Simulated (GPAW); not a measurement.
# The Cu K edge of YCu

YCu (space group Pm3̄m, No. 221); a = 3.458 Å. The absorbing Cu atom has eight Y at 2.99 Å and six Cu at 3.46 Å as nearest neighbours. GPAW gave the spectrum, with LDA and dipole transitions into the empty bands. One of the 16 atoms of the repeated cell carries a core hole, and the excited electron sits in the lowest empty state. The lines are broadened by a Gaussian of 1.55 eV full width that widens to 3.5 eV at 25 eV.

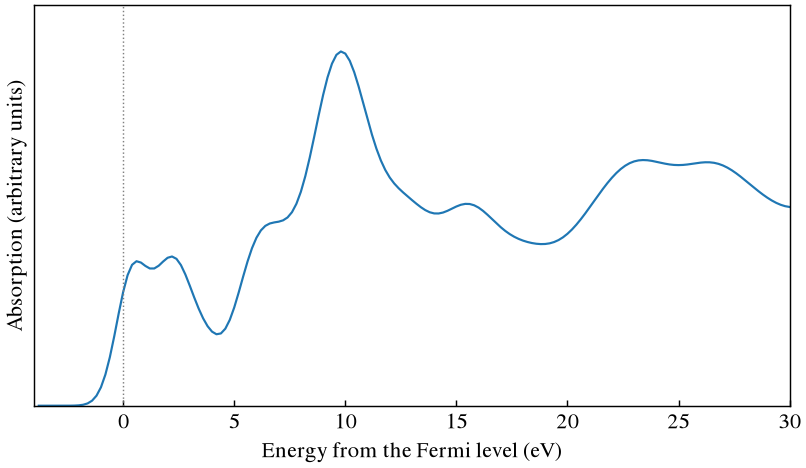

Since the electron starts in a 1s level, only empty states of p character at the Cu atom show. The curve peaks 9.8 eV above the Fermi level, with others at 0.6 eV, 2.2 eV, 15.5 eV and 23.4 eV (41 %, 42 %, 57 % and 69 % of its height). It climbs through half its greatest height at 6.3 eV. Only 6.9 Å part a hole from its images, so a larger cell could change the shape somewhat. The run says nothing on whether this crystal structure is the stable one.

Unless a measurement is named, the values are calculated.

Wall times of the underlying runs (GPAW, LDA, YCu, cutoff 430 eV), all on 4 MPI ranks of Arm Neoverse V2, shared host:

| run | atoms | k-mesh | spectrum's k-mesh | empty bands | core hole | wall time |
| --- | --- | --- | --- | --- | --- | --- |
| SCF | 2 | 7×7×7 | – | – | – | 5.3 s |
| core-level spectrum | 16 | 3×3×3 | 4×4×4 | 239 | XCH | 6.3 min |
